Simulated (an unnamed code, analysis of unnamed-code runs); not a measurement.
# Na2WO4 (Fd-3m): Na_i (6-fold void), q = −1, part 2 of 2

Wanted: the geometry of Na_i (6-fold void) at charge −1 in Na2WO4 (Fd-3m), and the states that it brings. We take a cell of 56 host atoms with 1 Na put in.

unnamed code; plane-wave PAW DFT, PBEsol; relaxation and single points of a defect supercell at fixed charge in a uniform background.

So far: Starting point; Relaxing the atoms, PBEsol.

## Step 2: Relaxing the atoms, PBEsol (continued)

Level of this step: plane-wave PAW DFT, PBEsol; relaxation of all atoms of a defect supercell at fixed charge in a uniform background (unnamed code).

Relaxation path (22 of 27):

| step | energy less that of the first step (eV) | largest force component (eV/Å) |
| --- | --- | --- |
| 1 | 0.0000 | 8.4270 |
| 2 | -3.6884 | 2.1602 |
| 3 | -4.9881 | 0.5917 |
| 5 | -5.3919 | 0.3373 |
| 6 | -5.4140 | 0.1064 |
| 7 | -5.3747 | 0.7762 |
| 8 | -5.4332 | 0.0973 |
| 10 | -5.4547 | 0.2428 |
| 11 | -5.4872 | 0.5053 |
| 12 | -5.5485 | 0.4658 |
| 13 | -5.6332 | 0.3635 |
| 15 | -5.8112 | 0.1909 |
| 16 | -5.8817 | 0.3348 |
| 17 | -5.9636 | 0.1308 |
| 18 | -6.0113 | 0.2900 |
| 20 | -6.1018 | 0.2465 |
| 21 | -6.1252 | 0.4105 |
| 22 | -6.1853 | 0.1672 |
| 23 | -6.2120 | 0.2576 |
| 25 | -6.2448 | 0.0509 |
| 26 | -6.2456 | 0.0155 |
| 27 | -6.2457 | 0.0022 |

Relaxation step 7 was tried and not accepted.

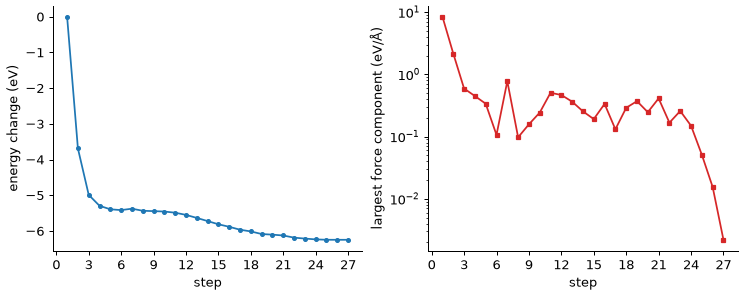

Energy and largest force along the relaxation.

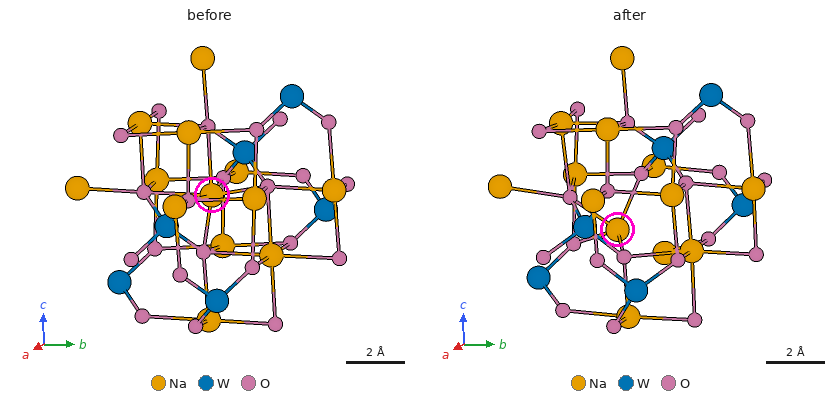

Before and after: the atoms that start within 5 Å of the centre. Na57, which moves most, is ringed if it is among them.

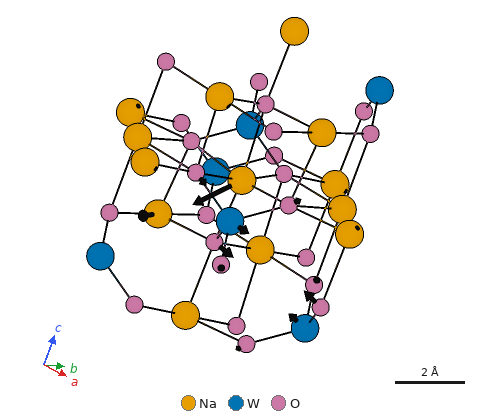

Displacements in the relaxation from the typed sites near the centre, scaled, the mean shift taken out; the longest in the cell stands for 1.98 Å.

The atoms that moved most (Å, from the sites as typed, ahead of the random displacement, the mean shift of all atoms taken out):

| atom | dx | dy | dz | length |
| --- | --- | --- | --- | --- |
| Na57 | -1.084 | -0.762 | -1.471 | 1.980 |
| Na9 | -1.112 | 0.558 | -0.523 | 1.349 |
| O31 | 0.772 | 0.241 | -0.200 | 0.833 |
| O45 | -0.691 | -0.233 | 0.273 | 0.779 |
| W19 | 0.600 | 0.109 | -0.069 | 0.614 |
| W22 | -0.519 | -0.102 | 0.141 | 0.548 |
| O50 | -0.167 | -0.283 | 0.322 | 0.460 |
| O35 | 0.248 | 0.290 | -0.250 | 0.456 |

The largest force component ends at 0.0022 eV/Å, within the tolerance of 0.01 eV/Å. The energy fell by 6.25 eV, counted from the randomly displaced start.

Neighbours of Na57 at the end:

| atom | distance (Å) |
| --- | --- |
| O31 | 2.190 |
| O53 | 2.224 |
| O41 | 2.225 |
| O35 | 2.365 |
| Na5 | 2.785 |
| Na9 | 2.792 |
| W19 | 2.902 |
| Na16 | 3.158 |
| Na3 | 3.160 |

## Step 3: Single point

This run also reports how far each state near the gap is spread, and the spin density at the nuclei.

qm1_M2.point/input.yaml

```yaml
crystal:
  checkpoint: "../qm1_M2.relax_smeared.run"
  host: checkpoint
total_charge: -1
basis:
  ecutwfc: 420
  xc_grid: 2
hamiltonian:
  xc: pbesol
kpoints:
  mp_grid: { grid: [1, 1, 1] }
magnetization:
  spin_polarized: true
  initial_magnetization: 2
  spin_locking: { lock_magnetization: hard }
scf:
  occupations: { method: fermi_dirac, width: 0.01 }
  max_iter: 60
output:
  forces: true
  eigenvalues: true
  charged_corrections:
    epsilon: 2.87
    static_epsilon: 6.09
    defect_position: [0.625, 0.398085, 0.351915]
  eigenstates: { localisation: true }
  populations: true
  efg: {}
  band_densities: [{ bands: [v1, v1] }, { bands: [c1, c1] }]
  write_density: true
  write_potential: true
  volumetric_format: npy
  elf: true
checkpoint:
  read: "../qm1_M2.relax_smeared.run"
  write: "../qm1_M2.point.run"
  compress: false
  write_wavefunctions: false
  write_every: 100000
```

Started as:

```bash
dft run input.yaml --threads 4 --pin off --max-ram 7536MiB --backend cpu --events-out ev --progress --plain --runs-dir out
```

Numbers of over 12 decimals in the logs are rounded to 6 here.

The program printed:

```text
[...]
crystal.checkpoint: the structure is that of <dir>, a `relax` run, at its step 27: its result, under pbesol at a charge of -1 e; 57 atoms read, 0 with a starting moment; crystal.structure_sha256 for this input is
W: output.efg is read without spin–orbit coupling, which moves field gradients at and beside such atoms by some per cent and up to a factor of two; PAW files take it under magnetization.noncollinear and magnetization.spin_orbit
[...]
Crystal: 57 atoms, lattice volume = 755.835 Å³
Basis set: ecut = 420 eV, 14771 PW (Γ), exchange–correlation on 128×128×128 points (8 copies of the dense FFT grid, shifted against one another)
Bands: 287, of which v1, the nominal top of the filled ones, is band 229 counted from 1 (228 counted from 0)
Symmetry: 1 space group operations
[...]
k-points: 1
[...]
Stability of the state it starts from, as read at its close in the collinear treatment: not read negative (Ritz values of 1 − χ₀K, real part plus size of imaginary part, from 1.1 to 1.2, by its mixing steps under no symmetry); [...]
Starting moments: Σ|m| = 2 μB on 57 of 57 sites; this step starts from the density that it was given
[...]
SCF iter   1: F=—  HF=-125117.199968 eV  |F-HF|=—  |Δ(HF+E_count)|=         —  Δρ=7.09e-7 (↑7.09e-7 ↓6.49e-7)  dr2=1.75e-8  dr2_m=1.24e-10  M=2.000 μB ∫|m|=2.107 μB  β_m=0.30  ethr=1.21e-11  ⟨swp⟩=4.0  Hψ=1417  notcnv=0
[...]
spin=Collinear: Resta preconditioning applied to the charge; magnetization (m = ρ↑ − ρ↓) channel mixes plain (no charge-response kernel on spin).
SCF iter   2: F=-125117.199968 eV  HF=-125117.199968 eV  |F-HF|=3.35e-10  |Δ(HF+E_count)|=   2.34e-9  Δρ=2.09e-7 (↑2.09e-7 ↓1.96e-7)  dr2=1.47e-9  dr2_m=8.76e-12  M=2.000 μB ∫|m|=2.107 μB  ethr=3.82e-12  ⟨swp⟩=7.0  Hψ=2695  notcnv=0
SCF 1 converged in 2 iterations: F = -125117.199968 eV  dr2 = 1.47e-9
[...]
SCF converged after 2 iterations
[...]
Magnetization: 2.0000 μB (230.0000 up, 228.0000 down)
Absolute magnetization: 2.1154 μB (∫|ρ↑−ρ↓|, with the PAW one-centre terms)
[...]
Per-site moments (μB) at R_I (Å): [(0.00386498, 0.926809), (0.00222323, 0.968781), (0.00387403, 0.926895), [... 54 left out ...]
Free energy (F): -125117.199968 eV
[...]
Internal energy: -125117.199968 eV  (E = F + TS)
E sigma→0 (E₀):  -125117.199968 eV
Fermi energy:    9.180170 (↑ 9.368288, ↓ 7.260201) eV
[...]
--- Forces (eV/Å), atoms counted from 1 ---
  atom   1  Na    -0.00019308     0.00038120    -0.00014448
  atom   2  Na     0.00048568    -0.00004467     0.00010044
  [... 13 atoms left out ...]
  atom  16  Na    -0.00005300    -0.00033559    -0.00012528
  [... 2 atoms left out ...]
  atom  19  W     -0.00159492    -0.00038567     0.00113137
  [... 4 atoms left out ...]
  atom  24  W      0.00046097    -0.00077334    -0.00081624
  [... 6 atoms left out ...]
  atom  31  O     -0.00015474    -0.00031002    -0.00126416
  [... 3 atoms left out ...]
  atom  35  O      0.00091461     0.00003993    -0.00050324
  [... 3 atoms left out ...]
  atom  39  O      0.00007314     0.00039004     0.00008922
  [... 7 atoms left out ...]
  atom  47  O     -0.00045675     0.00056829    -0.00018846
  [... 4 atoms left out ...]
  atom  52  O     -0.00017752     0.00012301    -0.00009743
  atom  53  O     -0.00019203     0.00073454    -0.00025243
  [... 3 atoms left out ...]
  atom  57  Na    -0.00130718     0.00001768    -0.00042207
  max |Σ_I F_I| component: 5.18e-5 eV/Å
--- PAW observables at the nuclei: V_zz in 10²¹ V/m², potentials from the cell's mean, atoms counted from 1 ---
  [... 30 lines on atoms farther from the defect left out ...]
  atom  16  Na V_zz =    -1.174865   η = 0.8712   by run symmetry: allowed
            electrostatic potential = -980.234746 V   contact ρ = 5876.463170 e/Å³   contact ρ_s (e/Å³): all electrons +0.278113, valence +0.270663
  [... 4 lines on atoms farther from the defect left out ...]
  atom  19  W  V_zz =   -37.535201   η = 0.2303   by run symmetry: allowed
[...]
atom  24  W  V_zz =    +5.689972   η = 0.4696   by run symmetry: allowed
[...]
atom  31  O  V_zz =    -3.965230   η = 0.5821   by run symmetry: allowed
[...]
atom  35  O  V_zz =    -2.400983   η = 0.7721   by run symmetry: allowed
[...]
atom  39  O  V_zz =    -2.950645   η = 0.9467   by run symmetry: allowed
[...]
atom  47  O  V_zz =    +1.624817   η = 0.4037   by run symmetry: allowed
[...]
atom  52  O  V_zz =    +1.585499   η = 0.4526   by run symmetry: allowed
[...]
atom  53  O  V_zz =    +2.402297   η = 0.0754   by run symmetry: allowed
[...]
atom  57  Na V_zz =    +1.274984   η = 0.5268   by run symmetry: allowed
[...]
--- Charged-cell corrections in eV (Makov–Payne, q = -1.000 e, ε = 2.870 of the electrons, 6.090 with the ions) ---
[...]
E_corr1          = +0.781392  (monopole, q²α_M/2εL)
  F Makov-Payne    = n/a  (the rows are of the electrons' constant alone; dft place-levels tells what screens the charge)
[...]
--- Band table (eV) ---
[...]
--- Löwdin populations: 57 sites ---
  site symbol       q [e]    m [muB]
     0     Na      8.3046     0.0314
     1     Na      8.2775     0.0162
  [... 13 atoms left out ...]
    15     Na      8.3045     0.0314
  [... 2 atoms left out ...]
    18      W     12.4288     0.3597
  [... 4 atoms left out ...]
    23      W     12.3002     0.0570
  [... 6 atoms left out ...]
    30      O      6.7897     0.0366
  [... 3 atoms left out ...]
    34      O      6.7894     0.0482
  [... 3 atoms left out ...]
    38      O      6.8025     0.0204
  [... 7 atoms left out ...]
    46      O      6.7230     0.0011
  [... 4 atoms left out ...]
    51      O      6.7222     0.0072
    52      O      6.7801     0.0150
  [... 3 atoms left out ...]
    56     Na      8.3530     0.1086
  spilling = 0.004639 (of n_electrons = 458.000000)
--- Band densities, each state counted as filled ---
  window                                       electrons  max residual (eV)  cut levels
  bands: [v1, v1]                    1.000000 + 1.000000             2.1e-5           0
  bands: [c1, c1]                    1.000000 + 1.000000             1.1e-5           0
```

Run time: 17 s. Hardware: 4 threads of Arm Neoverse V1, shared host; peak memory 1.4 GiB; 60 s of CPU time.

States next to the filling edge at the first k-point, on the run's own zero (eigenstates.tsv). The participation number counts the atoms that a state is spread over, of 57; bands count from 0.

| spin | band | energy (eV) | occupation | participation | largest share on | share |
| --- | --- | --- | --- | --- | --- | --- |
| down | 222 | 4.719 | 1.00 | 9.1 | O27 | 0.16 |
| down | 223 | 4.754 | 1.00 | 10.8 | O39 | 0.14 |
| down | 224 | 4.971 | 1.00 | 10.2 | O35 | 0.12 |
| down | 225 | 4.995 | 1.00 | 8.1 | O55 | 0.17 |
| down | 226 | 5.179 | 1.00 | 8.7 | O35 | 0.16 |
| down | 227 | 5.285 | 1.00 | 8.3 | O35 | 0.17 |
| down | 228 | 9.236 | 0.00 | 8.8 | W19 | 0.22 |
| down | 229 | 9.345 | 0.00 | 48.7 | Na9 | 0.04 |
| down | 230 | 9.667 | 0.00 | 13.9 | W23 | 0.13 |
| down | 231 | 9.705 | 0.00 | 17.4 | W18 | 0.11 |
| down | 232 | 9.745 | 0.00 | 16.9 | W24 | 0.11 |
| up | 224 | 4.913 | 1.00 | 10.4 | O27 | 0.12 |
| up | 225 | 4.952 | 1.00 | 8.1 | O55 | 0.17 |
| up | 226 | 5.136 | 1.00 | 8.7 | O35 | 0.17 |
| up | 227 | 5.260 | 1.00 | 8.4 | O35 | 0.17 |
| up | 228 | 8.778 | 1.00 | 7.6 | W19 | 0.24 |
| up | 229 | 9.125 | 1.00 | 40.4 | Na9 | 0.06 |
| up | 230 | 9.612 | 0.00 | 16.0 | W23 | 0.11 |
| up | 231 | 9.666 | 0.00 | 17.8 | W18 | 0.11 |
| up | 232 | 9.714 | 0.00 | 17.2 | W24 | 0.11 |
| up | 233 | 9.723 | 0.00 | 18.4 | W23 | 0.10 |
| up | 234 | 9.746 | 0.00 | 16.8 | W24 | 0.11 |

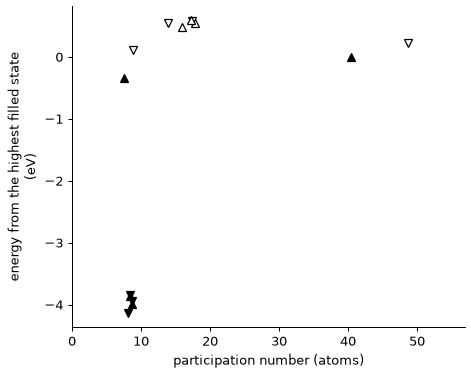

States next to the filling edge at the first k-point: energy against spread. Filled marks are occupied, open marks empty; triangles up and down are the spins.

Under PBEsol at the zone centre alone, the highest filled state is spin up, spread over 40 of 57 atoms, and the lowest empty one, 0.11 eV above it, is spin down, spread over 9 of 57 atoms.

Valence electrons by atom (Löwdin), nearest atoms first, with the excess over far atoms of the same element, which can also hold differences between inequivalent host sites (the log counts sites from 0):

| atom | distance from the centre (Å) | electrons | excess |
| --- | --- | --- | --- |
| Na57 | 1.98 | 8.353 | 0.069 |
| O52 | 1.99 | 6.722 | -0.023 |
| W24 | 2.05 | 12.300 | -0.003 |
| O35 | 2.13 | 6.789 | 0.044 |
| O53 | 2.18 | 6.780 | 0.035 |
| O31 | 2.33 | 6.790 | 0.045 |
| W19 | 2.36 | 12.429 | 0.125 |
| O39 | 2.43 | 6.803 | 0.057 |

The largest moments in the atoms' spheres: W19 0.14, W22 0.14, O35 0.03, O50 0.03, O31 0.02, O45 0.02 μB.

Contact couplings A = (2/3) μ0 ge μB gN μN ρs / (2S h), for each element's most abundant magnetic isotope:

| atom | isotope | distance from the centre (Å) | contact spin density (e/Å³) | A (MHz) |
| --- | --- | --- | --- | --- |
| Na9 | 23Na | 4.28 | 1.15 | 100.4 |
| Na57 | 23Na | 1.98 | 1.15 | 100.4 |
| W19 | 183W | 2.36 | 4.23 | 59.1 |
| W22 | 183W | 4.29 | 4.23 | 59.0 |
| W18 | 183W | 4.73 | 3.39 | 47.4 |
| W23 | 183W | 4.98 | 3.39 | 47.4 |
| W24 | 183W | 2.05 | 3.38 | 47.3 |
| W17 | 183W | 5.13 | 3.38 | 47.3 |
| O26 | 17O | 3.74 | 0.924 | -41.5 |
| O41 | 17O | 3.99 | 0.924 | -41.5 |

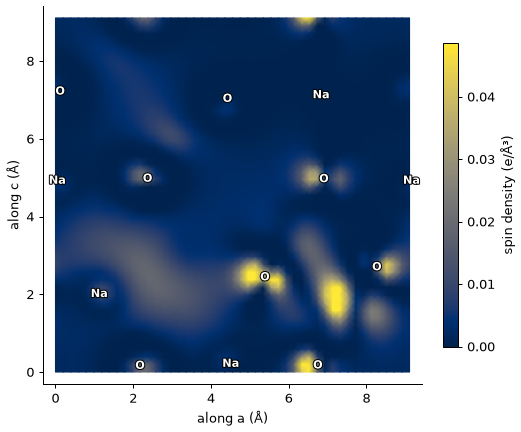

Spin density in the ac plane at fractional y = 0.398, through the centre, with atoms of Na and O within 0.45 Å of it.

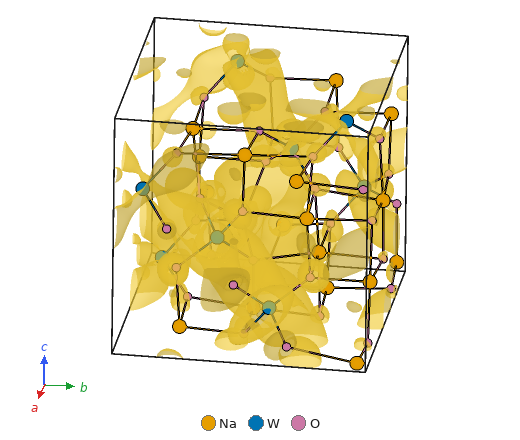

Surface of spin density = 0.0034 e/Å³, which holds about 70 % of the integral of its size.

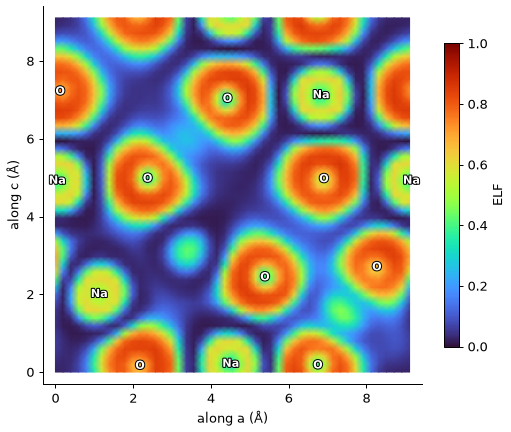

ELF in the ac plane at fractional y = 0.398, through the centre, with atoms of Na and O within 0.45 Å of it. It is the smooth field of the valence electrons, not physical close to the nuclei.

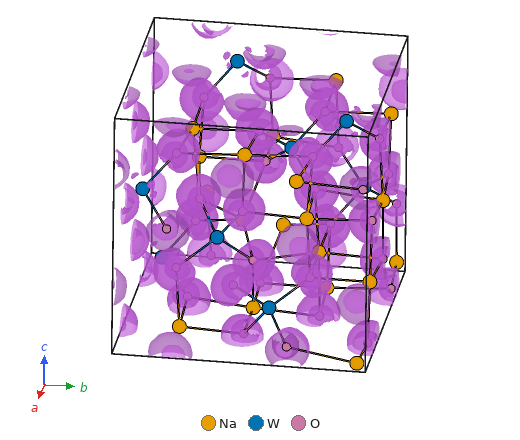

Surface of ELF = 0.79.

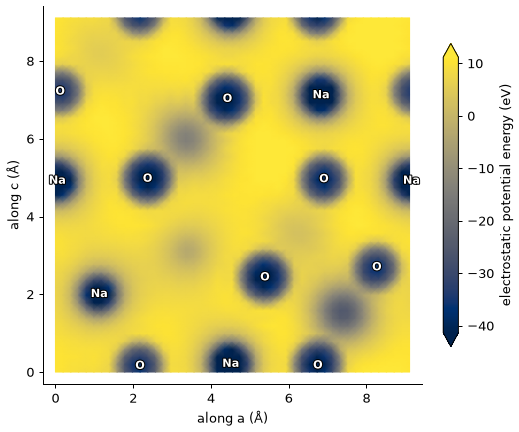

Electrostatic potential energy in the ac plane at fractional y = 0.398, through the centre, with atoms of Na and O within 0.45 Å of it. With pseudopotentials it is smooth inside the atoms' cores, unlike the true potential.

From the caveats of place-levels on the PBEsol run of this state at the zone centre alone, each cut to its opening words:

- charge −1 (2 μB): it parts from the run at its places by a charge that spreads by about 2.6 Å along one vector (1.6 Å or more is wide), by its potential at epsilon 2.87, taken [...]
- charge −1 (2 μB): its only k-point is the zone centre, where a defect's energies can be off by tenths of an eV or more
- charge −1 (2 μB): its alignment with the host at atomic sites is doubtful: a part of the defect, Na at [0.3750, 0.3750, 0.1250], stands 3.08 Å off the defect's place or the [...]
- charge −1 (2 μB): its alignment with the host at atomic sites is doubtful: the mean over the far sites moves by +0.0889 eV from their farther parts to their nearer, more than [...]
- charge −1 (2 μB): the far atoms show a dipole or second moment of the defect's charge, for which the correction takes or leaves out 0.27 eV: further moments aren't read, and the [...]
- charge −1 (2 μB): its displacements don't fall off away from the defect: farther atoms stand 0.096 Å off the host's places
- charge −1 (2 μB): flagged: stability check not made

## Step 4: Summary of results

```yaml
charge: −1
total_moment: 2.00 μB, locked in the input
energy_gained_in_the_first_finished_relaxation_of_this_state_as_set_up: 6.25 eV, from the start as set up
largest_displacement_from_the_places_given_at_the_start: 1.98 Å
neighbours_of_na57: O 2.19, O 2.22, O 2.23, O 2.36, Na 2.78, Na 2.79 Å
highest_filled_state_at_the_first_k_point: spin up, spread over 40 of 57 atoms
lowest_empty_state_at_the_first_k_point: 0.11 eV above it, spin down, spread over 9 of 57 atoms
```

**Reading.** At charge −1 the cell relaxes by 6.25 eV from its start (a figure that depends in part on that start) in its first finished relaxation; after the last one (PBEsol) atoms stand up to 1.98 Å from the places given at the start; at the first k-point the highest filled state is spread over 40 of 57 atoms and the lowest empty one lies 0.11 eV above it. place-levels (PBEsol) holds charge −1 at 2 μB (lowest) and 0 μB (0.16 eV over the lowest). The energy fell by 6.246 eV from the randomly displaced start; against the sites as typed, Na57 ends farthest off, by 1.98 Å, once the mean shift is taken out. Na57 ends 1.98 Å from where it was put, so the defect's name tells the start alone. Against a neutral run at the same places, place-levels reads the difference in charge as wide (2.61 Å where it is widest against the cell, wide from 1.58 Å); the carrier so read can be that of either run. Under PBEsol the spin or a carrier reads as spread out; as far as it is, those hyperfine couplings shrink as the cell grows and aren't those of a centre alone. Limits: sampling at the zone centre alone can move energies of charged and open-shell states by tenths of an eV or more in cells of this size; PBEsol makes the gap too small and tends to spread out bound carriers; spin–orbit coupling, which can matter with heavy atoms, is left out.

[Logs are printed without paths, hosts, clocks, repeated set-up lines and the standing remarks that a program may print on its own settings, such as how far it seeks lower states.]

[Hosts, paths, dates, database ids (printed as entryN), source tags and the programs' standing remarks are cut or masked in the printed files.]

[A defect's name tells the site on which it was built; relaxed atoms can leave that site.]

[For some hosts the program warned that the k-mesh of the response run may be too coarse for force constants and the static dielectric constant; such warnings are not shown here.]
